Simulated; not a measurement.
## Single-point calculation of MgCd$_{3}$Se$_{4}$

System: MgCd$_{3}$Se$_{4}$ (P-4m2, 8 atoms in the cell).
Method: DFT, PBE, dispersion d4, plane waves, PAW, no spin polarisation.

The structure was made by a generator, so it may or may not be a known phase.

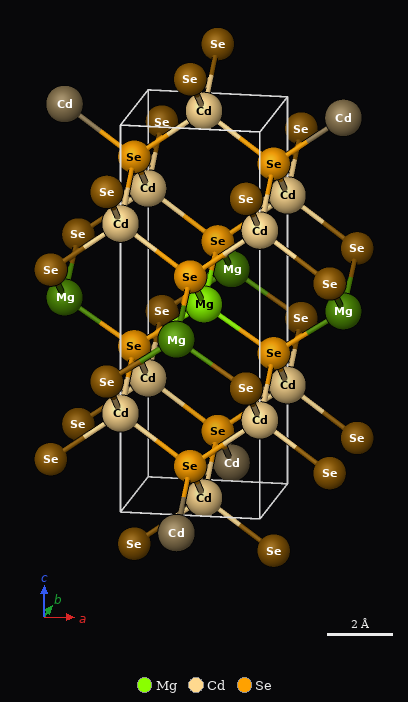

Figure 1. The structure as given in the input (ball-and-stick view of the cell of the calculation, seen slightly off an axis; neighbours outside the cell are drawn fainter). Near neighbours in the crystal (not all of them lie inside the picture): Mg has 4 Se at 2.63 Å; Cd has 4 Se at 2.70 to 2.71 Å; Se has 4 Cd at 2.70 Å; Se has 2 Cd at 2.71 Å and 2 Mg at 2.63 Å.

**Input**
```yaml
crystal:
  lattice:
    - [4.3956046558, 0.0, 0.0]
    - [0.0, 4.3956046558, 0.0]
    - [0.0, 0.0, 12.3672868657]
  atoms:
    - { symbol: Mg, position: [0.5, 0.5, 0.5] }
    - { symbol: Cd, position: [0.0, 0.0, 0.74526717] }
    - { symbol: Cd, position: [0.5, 0.5, 0.0] }
    - { symbol: Cd, position: [0.0, 0.0, 0.25473283] }
    - { symbol: Se, position: [0.5, 0.0, 0.1273603699] }
    - { symbol: Se, position: [0.0, 0.5, 0.3826276472] }
    - { symbol: Se, position: [0.5, 0.0, 0.6173723528] }
    - { symbol: Se, position: [0.0, 0.5, 0.8726396301] }
kpoints:
  mp_grid: { grid: [6, 6, 4] }
hamiltonian:
  xc: pbe
  dispersion: d4
scf:
  occupations: { method: gaussian, width: 0.02 }
output:
  forces: true
  eigenvalues: true
  stress: true
accuracy: medium
```

Run on 1 thread of Arm Neoverse V1, 24 GiB of memory available, shared host.

Launch command:
```bash
dft run input.yaml --threads 1 --pin off --max-ram 2560MiB --backend cpu --events-out ev --progress --plain --runs-dir out
```

**What the program printed**
```
Engine: dft, aarch64-unknown-linux-gnu
Pseudopotentials: kind: paw
Pseudopotential: Mg, paw, valence charge 10, recommended cutoff 420 eV (normal), Mg.paw
Pseudopotential: Cd, paw, valence charge 20, recommended cutoff 420 eV (normal), Cd.paw
Pseudopotential: Se, paw, valence charge 16, recommended cutoff 420 eV (normal), Se.paw
Functional definition: PBE
  parameter kappa = 0.804
  parameter beta = 0.06672455060314922
  exchange = pbe_x(kappa = kappa, mu = beta*pi^2/3)
  correlation = pbe_c(beta = beta)
Crystal: 8 atoms, lattice volume = 238.953 Å³
Basis set: ecut = 420 eV, 4721 PW (Γ), exchange–correlation on 60×60×180 points (8 copies of the dense FFT grid, shifted against one another)
Bands: 81, of which v1, the nominal top of the filled ones, is band 67 counted from 1 (66 counted from 0)
Symmetry: 8 space group operations
Space group: P-4m2 (ITA 115), of the structure as read, at distance tolerance 6.2e-5 Å
k-points: 30 of 144 (time reversal used)
Non-local potential: Mg, projectors of the file, l = 0: 3, l = 1: 2, l = 2: 1
Non-local potential: Cd, projectors of the file, l = 0: 3, l = 1: 2, l = 2: 2, l = 3: 1
Non-local potential: Se, projectors of the file, l = 0: 2, l = 1: 2, l = 2: 3, l = 3: 1
PAW form: soft (Blöchl's): semilocal exchange-correlation on the pseudo side does not see the compensation charge
PAW one-centre angular grid: Mg, 110 points (default); XC on 64 Gauss nodes
PAW one-centre angular grid: Cd, 590 points (default); XC on 64 Gauss nodes
PAW one-centre angular grid: Se, 590 points (default); XC on 64 Gauss nodes
Initial density: superposition of atomic densities (neutral atoms: chi_scale 0, normalization atom), corrected by the library's trained network
Initial wavefunctions: pseudopotential atomic-orbital guess
Functional: x = pbe(κ = 0.804, μ = 0.2195149727645171), c = pbe(β = 0.06672455060314922)
SCF iter   1: F=—  HF=-48571.929313 eV  |F-HF|=—  |Δ(HF+E_count)|=         —  Δρ=9.95e-4  dr2=5.58e-3  ethr=1.77e-3  ⟨swp⟩=6.0  Hψ=8620  notcnv=0  defer=5
preconditioner: auto → Resta (q_TF=auto, 2.478 Å⁻¹)  ε∞=3.8  [insulator: Δε(μ)=0.829 eV  Ē_g=11.323 eV  σ=0.020 eV  W_gap=1.00  n_scr=56 (ndim 8)  ℏωp=18.9 eV  f_vac=0.211  D(μ)=0.00/eV (n_scr^D=0)  ε∞_Penn≈3.8]
SCF iter   2: F=—  HF=-48571.930324 eV  |F-HF|=—  |Δ(HF+E_count)|=   1.01e-3  Δρ=4.94e-4  dr2=1.18e-3  ethr=4.16e-6  ⟨swp⟩=2.0  Hψ=3946  notcnv=0  defer=228
SCF iter   3: F=—  HF=-48571.930418 eV  |F-HF|=—  |Δ(HF+E_count)|=   9.42e-5  Δρ=1.74e-4  dr2=9.97e-5  ethr=8.82e-7  ⟨swp⟩=2.0  Hψ=3381  notcnv=0  defer=138
automatic band count: iteration 3 solves 78 bands in place of 81: the levels show a gap, and the empty bands left out lie too high to hold charge; the band table lists the bands solved (type scf.n_extra_bands for more)
SCF iter   4: F=—  HF=-48571.930358 eV  |F-HF|=—  |Δ(HF+E_count)|=   6.04e-5  Δρ=8.49e-5  dr2=2.61e-5  ethr=7.44e-8  ⟨swp⟩=2.0  Hψ=3542  notcnv=0  defer=138
SCF iter   5: F=—  HF=-48571.930408 eV  |F-HF|=—  |Δ(HF+E_count)|=   4.98e-5  Δρ=2.83e-5  dr2=2.41e-6  ethr=1.95e-8  ⟨swp⟩=2.0  Hψ=3123  notcnv=0  defer=138
SCF iter   6: F=—  HF=-48571.930410 eV  |F-HF|=—  |Δ(HF+E_count)|=   2.41e-6  Δρ=1.09e-5  dr2=2.83e-7  ethr=1.80e-9  ⟨swp⟩=2.0  Hψ=3820  notcnv=0  defer=138
SCF iter   7: F=-48571.930410 eV  HF=-48571.930410 eV  |F-HF|=2.03e-8  |Δ(HF+E_count)|=   4.56e-7  Δρ=3.88e-6  dr2=4.86e-8  ethr=7.46e-11  ⟨swp⟩=8.2  Hψ=9753  notcnv=0
SCF 1 converged in 7 iterations: F = -48571.930410 eV  dr2 = 4.86e-8
  greatest PAW one-centre occupation: 1.000 electrons in one spin orbital (limit 2), on the Cd atom at site 2 (counted from 0), in its partial waves of l = 0
```

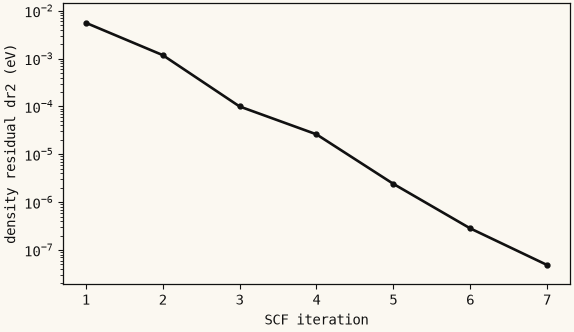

Figure 2. Convergence of the self-consistent field: density residual dr2 against the SCF iteration. The residual falls at every step.

```
SCF converged after 7 iterations
Free energy (F): -48571.930410 eV
Harris-Foulkes:  -48571.930410 eV  (|F-HF|=2.03e-8)
Internal energy: -48571.930410 eV  (E = F + TS)
E sigma→0 (E₀):  -48571.930410 eV
Fermi energy:    6.172620 eV
--- Per-component energies (eV) ---
  E_band       = -3570.973319
  E_kinetic    = 2061.237330
  E_local      = -24578.952202  (includes V_loc(G=0)·N_el)
  E_nonlocal   = -2187.198262
  E_hartree    = 11500.506055
  E_xc         = -974.078300
  E_vxc        = -1092.238714  (∫ρ·V_xc dr)
  E_paw        = -20188.790261  (= ΣΔE_a)
  E_vpaw       = -774.838616  (= ΣTr[D̂ρ^β])
  E_aug_tail   = -0.002413  (compensation charges beyond the density's cutoff)
  E_ewald      = -14202.457355
  E_disp       = -2.195003  (pairwise vdW)
  E_smearing   = -0.000000  (= −TS)
  E_closure    = -0.000000  (closes the sum)
  Σ components = -48571.930410   (vs F -48571.930410, Δ=0.00e0)
--- Forces (eV/Å), atoms counted from 1 ---
  atom   1  Mg    -0.00000000    -0.00000000     0.00000000
  atom   2  Cd    -0.00000000    -0.00000000     0.00813564
  atom   3  Cd    -0.00000000    -0.00000000     0.00000000
  atom   4  Cd    -0.00000000    -0.00000000    -0.00813564
  atom   5  Se     0.00000000     0.00000000    -0.00687233
  atom   6  Se     0.00000000     0.00000000     0.01016779
  atom   7  Se     0.00000000     0.00000000    -0.01016779
  atom   8  Se     0.00000000     0.00000000     0.00687233
  max |Σ_I F_I| component: 3.10e-16 eV/Å
--- Stress (GPa, compression-positive) ---
       -2.914258       0.000000       0.000000
        0.000000      -2.914258       0.000000
        0.000000       0.000000      -2.887489
  P = ⅓ Tr σ = -2.9053 GPa (-29.053 kbar)
--- Band table (eV; the first three rows and the last of 30) ---
  k-point 0: bands = ["-95.6418", "-95.6418", "-95.6324", "-69.2878", "-56.7118", "-56.7118", "-56.7090", "-56.7090", "-56.7088", "-56.7088", "-56.7016", "-56.7016", "-56.6984", "-40.6400", "-40.6400", "-40.6400", "-40.6400", "-40.6384", "-40.6384", "-40.6374", "-40.6374", "-40.6349", "-40.6349", "-40.4699", "-40.4699", "-40.4680", "-40.4680", "-40.4492", "-40.4491", "-40.4342", "-40.4342", "-40.4304", "-40.4303", "-36.0497", "-36.0382", "-36.0382", "-6.2815", "-6.0586", "-6.0583", "-5.7642", "-1.8058", "-1.8058", "-1.7850", "-1.7417", "-1.7417", "-1.6822", "-1.6612", "-1.6612", "-1.6184", "-1.5928", "-1.5432", "-1.5324", "-1.5201", "-1.5007", "-1.3597", "2.2116", "3.2253", "3.6907", "4.2060", "4.2060", "4.7822", "4.7822", "5.0050", "5.0050", "5.7004", "5.7495", "5.7495", "6.5954", "8.9514", "9.1956", "9.1967", "9.6994", "10.1675", "10.3367", "11.8784", "11.8784", "11.9039", "13.2784"]
  k-point 1: bands = ["-95.6418", "-95.6418", "-95.6324", "-69.2878", "-56.7118", "-56.7118", "-56.7090", "-56.7090", "-56.7088", "-56.7088", "-56.7016", "-56.7016", "-56.6984", "-40.6400", "-40.6400", "-40.6400", "-40.6400", "-40.6384", "-40.6384", "-40.6374", "-40.6374", "-40.6349", "-40.6349", "-40.4699", "-40.4699", "-40.4680", "-40.4680", "-40.4492", "-40.4491", "-40.4342", "-40.4342", "-40.4304", "-40.4303", "-36.0497", "-36.0382", "-36.0382", "-6.2668", "-6.1366", "-5.9867", "-5.7725", "-1.8064", "-1.8064", "-1.7908", "-1.7404", "-1.7404", "-1.6780", "-1.6618", "-1.6618", "-1.6126", "-1.5879", "-1.5416", "-1.5324", "-1.5201", "-1.5007", "-1.3723", "2.2820", "2.9613", "4.0300", "4.2431", "4.2431", "4.6248", "4.6248", "5.1825", "5.1825", "5.3091", "5.6899", "5.6899", "7.0346", "8.5240", "9.1708", "9.4355", "9.6614", "9.9432", "10.7240", "11.7013", "11.9855", "11.9855", "12.8081"]
  k-point 2: bands = ["-95.6418", "-95.6418", "-95.6324", "-69.2878", "-56.7118", "-56.7118", "-56.7090", "-56.7090", "-56.7088", "-56.7088", "-56.7016", "-56.7016", "-56.6984", "-40.6400", "-40.6400", "-40.6400", "-40.6400", "-40.6384", "-40.6384", "-40.6374", "-40.6374", "-40.6349", "-40.6349", "-40.4699", "-40.4699", "-40.4680", "-40.4680", "-40.4492", "-40.4491", "-40.4342", "-40.4342", "-40.4304", "-40.4303", "-36.0497", "-36.0382", "-36.0382", "-6.2408", "-6.1854", "-5.9540", "-5.7823", "-1.8070", "-1.8070", "-1.7959", "-1.7392", "-1.7392", "-1.6750", "-1.6625", "-1.6625", "-1.6088", "-1.5801", "-1.5387", "-1.5324", "-1.5202", "-1.5007", "-1.3866", "2.3955", "2.7400", "4.3035", "4.3035", "4.4190", "4.4986", "4.4986", "4.8775", "5.3411", "5.3411", "5.5946", "5.5946", "7.6041", "7.9697", "9.3245", "9.3569", "9.6302", "9.8867", "11.2184", "11.2611", "12.2067", "12.2067", "12.4298"]
  k-point 29: bands = ["-95.6418", "-95.6418", "-95.6324", "-69.2878", "-56.7119", "-56.7119", "-56.7091", "-56.7091", "-56.7088", "-56.7088", "-56.7017", "-56.7017", "-56.6984", "-40.6401", "-40.6401", "-40.6400", "-40.6400", "-40.6383", "-40.6383", "-40.6373", "-40.6373", "-40.6349", "-40.6349", "-40.4698", "-40.4698", "-40.4680", "-40.4680", "-40.4492", "-40.4492", "-40.4341", "-40.4341", "-40.4303", "-40.4303", "-36.0497", "-36.0387", "-36.0387", "-5.9088", "-5.9088", "-5.7265", "-5.7265", "-1.6753", "-1.6668", "-1.6668", "-1.6643", "-1.6527", "-1.6277", "-1.6035", "-1.5846", "-1.5437", "-1.5095", "-1.5070", "-1.4271", "-1.4271", "-1.1947", "-1.1947", "2.1036", "2.2035", "2.2305", "2.7259", "3.9195", "4.0624", "4.0814", "4.1010", "4.1010", "4.1296", "4.1479", "4.1479", "9.6268", "9.6268", "9.7089", "9.8420", "9.8420", "9.9475", "10.0026", "11.1536", "13.8943", "13.8943", "13.9686"]
```

**Key numbers**

```json
{"quantity": "outcome", "value": "converged"}
{"quantity": "space group (tolerance 0.01 Å)", "value": "P-4m2 (115)"}
{"quantity": "electrons treated", "value": "134"}
{"quantity": "free energy", "value": "−48571.9304 eV"}
{"quantity": "Fermi energy", "value": "6.173 eV"}
{"quantity": "gap on the k-point mesh", "value": "0.85 eV"}
{"quantity": "pressure", "value": "−2.91 GPa"}
{"quantity": "largest force (length of the vector)", "value": "0.010 eV/Å"}
{"quantity": "wall time", "value": "48 s"}
{"quantity": "peak memory", "value": "0.69 GiB"}
```

**Remarks**

Settings chosen away from the usual ones: hamiltonian.dispersion set to d4; accuracy set to medium; basis.ecutwfc removed.
